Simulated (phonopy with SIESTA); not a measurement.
# Vibrational modes of GaN

GaN (space group P6₃mc, No. 186). The arrows show how the atoms move in one of the vibrations at the zone centre; half a period later all arrows turn round. Modes computed with PBE in SIESTA and phonopy from the forces in 1 × 1 × 1 supercells with displaced atoms (9 × 9 × 4 k-points for the unit cell).

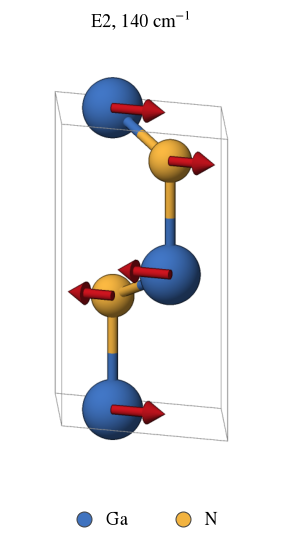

The E2 mode at 140 cm⁻¹ is twofold, so the motion can also point elsewhere; in it Ga has 87 % of the kinetic energy.

Measured cost: 4.1 min on 4 threads of Arm Neoverse V2, shared host (SIESTA, forces on displaced supercells, PBE, GaN, 4 atoms, k-mesh 9×9×4, basis DZP, supercell 1×1×1).
